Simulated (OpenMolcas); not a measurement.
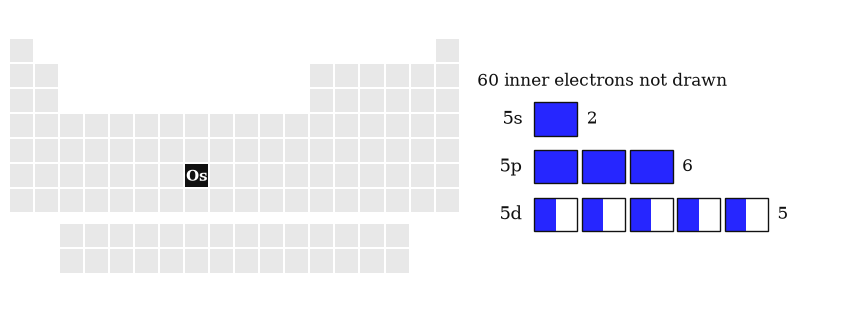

Left, the place of osmium in the periodic table; right, the outer shells of the leading configuration of the lowest level: a box for each of the 2l + 1 orbitals, shaded by the share of the shell that is filled, with the electron count at the right.

# Multiconfigurational calculation: Os³⁺ (part 1 of 2)

- system: Os³⁺.
- method: state-averaged CASSCF, active space 5 electrons in the shell 5d, basis ANO-RCC-VTZP, DKH2 scalar Hamiltonian, spin-orbit coupling by RASSI with atomic mean-field integrals (OpenMolcas)

**Input**
```
&GATEWAY
Coord
1

Os 0.0 0.0 0.0
Basis=ANO-RCC-VTZP
Group=XYZ
NoMove
AngMom=0.0 0.0 0.0
AMFI
&SEWARD
&RASSCF
FileOrb=start.orb
Symmetry=1
Spin=6
nActEl=5 0 0
Inactive=15 19
Ras2=5 0
CIRoot=1 1 1
SDav=1
CIMx=300
Iter=120 100
PrWF=0.3
OrbListing=Nothing
MaxOrb=0
Atom
>>> COPY $Project.JobIph JOB001
&RASSCF
FileOrb=start.orb
Symmetry=1
Spin=4
nActEl=5 0 0
Inactive=15 19
Ras2=5 0
CIRoot=24 24 1
SDav=24
CIMx=300
Iter=120 100
PrWF=0.3
OrbListing=Nothing
MaxOrb=0
Atom
>>> COPY $Project.JobIph JOB002
&RASSCF
FileOrb=start.orb
Symmetry=1
Spin=2
nActEl=5 0 0
Inactive=15 19
Ras2=5 0
CIRoot=75 75 1
SDav=75
CIMx=300
Iter=120 100
PrWF=0.3
OrbListing=Nothing
MaxOrb=0
Atom
>>> COPY $Project.JobIph JOB003
&RASSI
NrOfJobIphs=3 1 24 67
1
1 2 3 4 5 6 7 8 9 10 11 12 13 14 15 16 17 18 19 20 21 22 23 24
1 2 3 4 5 6 7 8 9 10 11 12 13 14 15 16 17 18 19 20 21 22 23 24 25 26 27
28 29 30 31 32 33 34 35 36 37 38 39 40 41 42 43 44 45 46 47 48 49 50 51
52 53 54 55 56 57 58 59 60 61 62 63 64 65 66 67
IphNames
JOB001
JOB002
JOB003
EJob
SpinOrbit
DIPRint=1.0
SOCoupling=1000.0
Subsets=2
MEES
Property=10
'ANGMOM' 1 'ANGMOM' 2 'ANGMOM' 3 'MLTPL  1' 1 'MLTPL  1' 2 'MLTPL  1' 3
'AMFI' 1 'AMFI' 2 'AMFI' 3 'MLTPL  2' 6
SOProperty=3
'ANGMOM' 1 'ANGMOM' 2 'ANGMOM' 3
```

The file start.orb holds starting orbitals from an earlier step. A driver script formed the levels outside the program, from RASSI's spin-orbit matrix and the active-space energies, averaged over the components of each term or state.

Hardware: 1 thread of Intel Xeon (Granite Rapids), 96 GiB of memory available, shared host.

Launched with:
```bash
OMP_NUM_THREADS=1 MOLCAS_MEM=2252 MOLCAS_PROJECT=a pymolcas a.inp > a.log  # once for each step of the input, in one work folder
```

**Log (extracts)**
```
--- SEWARD ---
Basis set label: OS.ANO-RCC...8S7P5D3F2G1H.

      Electronic valence basis set:
      ------------------
      Associated Effective Charge  76.000000 au
      Associated Actual Charge     76.000000 au
      Nuclear Model: Point charge

      Shell  nPrim  nBasis  Cartesian Spherical Contaminant
         s      24       8        X
         p      21       7        X
         d      15       5                 X
         f      11       3                 X
         g       4       2                 X
         h       2       1                 X
                  Relativistic Douglas-Kroll-Hess integrals:
                    - DKH order of Hamiltonian: 2
                    - DKH order of Properties : 0
                  Atomic mean-field integrals
--- RASSCF ---
Wave function specifications:
      -----------------------------

      Number of closed shell electrons          68
      Number of electrons in active shells       5
      Max number of holes in RAS1 space          0
      Max nr of electrons in RAS3 space          0
      Number of inactive orbitals               34
      Number of active orbitals                  5
      Number of secondary orbitals              65
      Spin quantum number                      2.5
      State symmetry                             1
Orbital specifications:
      -----------------------

      Symmetry species                           1   2
                                                ag  au
      Frozen orbitals                            0   0
      Inactive orbitals                         15  19
      Active orbitals                            5   0
      RAS1 orbitals                              0   0
      RAS2 orbitals                              5   0
      RAS3 orbitals                              0   0
      Secondary orbitals                        31  34
      Deleted orbitals                           0   0
      Number of basis functions                 51  53
      Number of CSFs                             1
      Number of root(s) required                 1
      Iter CI   SX   CI       RASSCF       Energy    max ROT     max BLB   max BLB  Level Ln srch  Step   QN
          iter iter root      energy       change     param      element    value   shift minimum  type update
 Nr of preliminary CI iterations:   1
      Total energies have been shifted. Add               -17000.00 au
        1   1   10    1  -235.64431152    0.00E+00   1.73E-01*  17  25 1  2.27E-01*  0.00   0.00    SX    NO
        2   1    9    1  -235.82291175   -1.79E-01*  1.80E-02   12  31 2 -1.54E-01*  0.00   0.00    SX    NO
        3   1    9    1  -235.82776640   -4.85E-03*  2.13E-02   16  35 2  1.50E-01*  0.00   0.00    SX    NO
        4   1    9    1  -235.82989810   -2.13E-03*  1.79E-02   12  31 2 -1.38E-01*  0.00   0.00    SX    NO
        5   1    9    1  -235.83137386   -1.48E-03*  8.23E-03   12  31 2  1.32E-01*  0.00   0.51    LS   YES
        6   1    8    1  -235.84351759   -1.21E-02*  4.98E-04   16  35 2  7.52E-03*  0.00   1.06    QN   YES
        7   1    6    1  -235.84355323   -3.56E-05* -1.19E-05   17  23 2  1.47E-04*  0.00   0.99    QN   YES
        8   1    5    1  -235.84355325   -2.01E-08* -2.26E-06   15  23 1 -1.96E-05   0.00   1.14    QN   YES
        9   1    3    1  -235.84355325   -4.40E-10   6.59E-08   15  41 2 -7.62E-07   0.00   1.01    QN   YES
      Convergence after  9 iterations
       10   1    3    1  -235.84355325    2.91E-11   6.59E-08   17  26 2  5.50E-08   0.00   1.01    QN   YES
      Natural orbitals and occupation numbers for root  1
      sym 1:   1.000000   1.000000   1.000000   1.000000   1.000000
::    RASSCF root number  1 Total energy: -17235.84355325
--- RASSCF ---
Wave function specifications:
      -----------------------------

      Number of closed shell electrons          68
      Number of electrons in active shells       5
      Max number of holes in RAS1 space          0
      Max nr of electrons in RAS3 space          0
      Number of inactive orbitals               34
      Number of active orbitals                  5
      Number of secondary orbitals              65
      Spin quantum number                      1.5
      State symmetry                             1
Orbital specifications:
      -----------------------

      Symmetry species                           1   2
                                                ag  au
      Frozen orbitals                            0   0
      Inactive orbitals                         15  19
      Active orbitals                            5   0
      RAS1 orbitals                              0   0
      RAS2 orbitals                              5   0
      RAS3 orbitals                              0   0
      Secondary orbitals                        31  34
      Deleted orbitals                           0   0
      Number of basis functions                 51  53
      Number of CSFs                            24
      Number of root(s) required                24
      Iter CI   SX   CI       RASSCF       Energy    max ROT     max BLB   max BLB  Level Ln srch  Step   QN
          iter iter root      energy       change     param      element    value   shift minimum  type update
 Nr of preliminary CI iterations:   1
      Total energies have been shifted. Add               -17000.00 au
        1   1    6    0  -235.69466694    0.00E+00  -1.24E-02   17  25 1 -1.19E-02*  0.00   0.00    SX    NO
        2   1    8    0  -235.69531428   -6.47E-04*  2.43E-03   19  23 2 -6.77E-03*  0.00   0.00    SX    NO
        3   1    8    0  -235.69533891   -2.46E-05*  1.22E-03   14  30 2 -5.26E-03*  0.00   0.00    SX    NO
        4   1    8    0  -235.69534225   -3.33E-06*  8.12E-04   14  30 2  5.15E-03*  0.00   0.00    SX    NO
        5   1    8    0  -235.69534423   -1.98E-06*  3.95E-04   14  30 2 -4.93E-03*  0.00   0.51    LS   YES
        6   1    6    0  -235.69536175   -1.75E-05*  3.44E-05   14  37 2  8.41E-05   0.00   1.00    QN   YES
        7   1    5    0  -235.69536176   -9.78E-09   7.82E-06   14  37 2 -1.83E-05   0.00   0.81    QN   YES
      Convergence after  7 iterations
        8   1    5    0  -235.69536176   -5.93E-10   7.82E-06   15  21 1  8.85E-07   0.00   0.81    QN   YES
      Natural orbitals and occupation numbers for root  1
      sym 1:   1.000000   1.000000   1.000000   1.000000   1.000000
      Natural orbitals and occupation numbers for root  2
      sym 1:   1.000000   1.000000   1.000000   1.000000   1.000000
      Natural orbitals and occupation numbers for root  3
      sym 1:   1.000000   1.000000   1.000000   1.000000   1.000000
::    RASSCF root number  1 Total energy: -17235.72601045
::    RASSCF root number  2 Total energy: -17235.72601045
::    RASSCF root number  3 Total energy: -17235.72601045
::    RASSCF root number  4 Total energy: -17235.72601045
::    RASSCF root number  5 Total energy: -17235.72601045
::    RASSCF root number  6 Total energy: -17235.72601045
::    RASSCF root number  7 Total energy: -17235.72601045
::    RASSCF root number  8 Total energy: -17235.72601045
::    RASSCF root number  9 Total energy: -17235.72601045
::    RASSCF root number 10 Total energy: -17235.70610011
::    RASSCF root number 11 Total energy: -17235.70610011
::    RASSCF root number 12 Total energy: -17235.70610011
::    RASSCF root number 13 Total energy: -17235.69918719
::    RASSCF root number 14 Total energy: -17235.69918719
::    RASSCF root number 15 Total energy: -17235.69918719
::    RASSCF root number 16 Total energy: -17235.69918719
::    RASSCF root number 17 Total energy: -17235.69918719
::    RASSCF root number 18 Total energy: -17235.64862170
::    RASSCF root number 19 Total energy: -17235.64862170
::    RASSCF root number 20 Total energy: -17235.64862170
::    RASSCF root number 21 Total energy: -17235.64862170
::    RASSCF root number 22 Total energy: -17235.64862170
::    RASSCF root number 23 Total energy: -17235.64862170
::    RASSCF root number 24 Total energy: -17235.64862170
--- RASSCF ---
Wave function specifications:
      -----------------------------

      Number of closed shell electrons          68
      Number of electrons in active shells       5
      Max number of holes in RAS1 space          0
      Max nr of electrons in RAS3 space          0
      Number of inactive orbitals               34
      Number of active orbitals                  5
      Number of secondary orbitals              65
      Spin quantum number                      0.5
      State symmetry                             1
Orbital specifications:
      -----------------------

      Symmetry species                           1   2
                                                ag  au
      Frozen orbitals                            0   0
      Inactive orbitals                         15  19
      Active orbitals                            5   0
      RAS1 orbitals                              0   0
      RAS2 orbitals                              5   0
      RAS3 orbitals                              0   0
      Secondary orbitals                        31  34
      Deleted orbitals                           0   0
      Number of basis functions                 51  53
      Number of CSFs                            75
      Number of root(s) required                75
      Iter CI   SX   CI       RASSCF       Energy    max ROT     max BLB   max BLB  Level Ln srch  Step   QN
          iter iter root      energy       change     param      element    value   shift minimum  type update
 Nr of preliminary CI iterations:   1
      Total energies have been shifted. Add               -17000.00 au
        1   1    6    0  -235.60687215    0.00E+00  -7.54E-03   20  28 1 -7.25E-03*  0.00   0.00    SX    NO
        2   1    7    0  -235.60711839   -2.46E-04*  1.40E-03   19  23 2 -4.14E-03*  0.00   0.00    SX    NO
        3   1    8    0  -235.60712700   -8.61E-06*  7.28E-04   14  30 2 -3.21E-03*  0.00   0.00    SX    NO
        4   1    8    0  -235.60712819   -1.19E-06*  4.95E-04   14  30 2  3.14E-03*  0.00   0.00    SX    NO
        5   1    7    0  -235.60712891   -7.19E-07*  2.41E-04   14  30 2 -3.02E-03*  0.00   0.51    LS   YES
        6   1    5    0  -235.60713547   -6.57E-06*  1.93E-05   14  37 2  4.73E-05   0.00   1.00    QN   YES
        7   1    5    0  -235.60713548   -3.31E-09   4.39E-06   14  37 2 -1.09E-05   0.00   0.82    QN   YES
      Convergence after  7 iterations
        8   1    5    0  -235.60713548   -2.00E-10   4.39E-06   15  21 1  5.31E-07   0.00   0.82    QN   YES
      Natural orbitals and occupation numbers for root  1
      sym 1:   1.000000   1.000000   1.000000   1.000000   1.000000
      Natural orbitals and occupation numbers for root  2
      sym 1:   1.000000   1.000000   1.000000   1.000000   1.000000
      Natural orbitals and occupation numbers for root  3
      sym 1:   1.000000   1.000000   1.000000   1.000000   1.000000
::    RASSCF root number  1 Total energy: -17235.67495129
::    RASSCF root number  2 Total energy: -17235.67495129
::    RASSCF root number  3 Total energy: -17235.67495129
::    RASSCF root number  4 Total energy: -17235.67495129
::    RASSCF root number  5 Total energy: -17235.67495129
::    RASSCF root number  6 Total energy: -17235.67495129
::    RASSCF root number  7 Total energy: -17235.67495129
::    RASSCF root number  8 Total energy: -17235.67495129
::    RASSCF root number  9 Total energy: -17235.67495129
::    RASSCF root number 10 Total energy: -17235.67495129
::    RASSCF root number 11 Total energy: -17235.67495129
::    RASSCF root number 12 Total energy: -17235.67495129
::    RASSCF root number 13 Total energy: -17235.67495129
::    RASSCF root number 14 Total energy: -17235.65161164
::    RASSCF root number 15 Total energy: -17235.65161164
::    RASSCF root number 16 Total energy: -17235.65161164
::    RASSCF root number 17 Total energy: -17235.65161164
::    RASSCF root number 18 Total energy: -17235.65161164
::    RASSCF root number 19 Total energy: -17235.64756001
::    RASSCF root number 20 Total energy: -17235.64756001
::    RASSCF root number 21 Total energy: -17235.64756001
::    RASSCF root number 22 Total energy: -17235.64756001
::    RASSCF root number 23 Total energy: -17235.64756001
::    RASSCF root number 24 Total energy: -17235.64756001
::    RASSCF root number 25 Total energy: -17235.64756001
::    RASSCF root number 26 Total energy: -17235.63612425
::    RASSCF root number 27 Total energy: -17235.63612425
::    RASSCF root number 28 Total energy: -17235.63612425
::    RASSCF root number 29 Total energy: -17235.63612425
::    RASSCF root number 30 Total energy: -17235.63612425
```

(Continued in part 2.) Outcome of the run: converged.

Run time: the OpenMolcas run behind this took 20 s (wall time) on one thread of Intel Xeon 6975P-C (Granite Rapids). The machine was shared with other jobs.
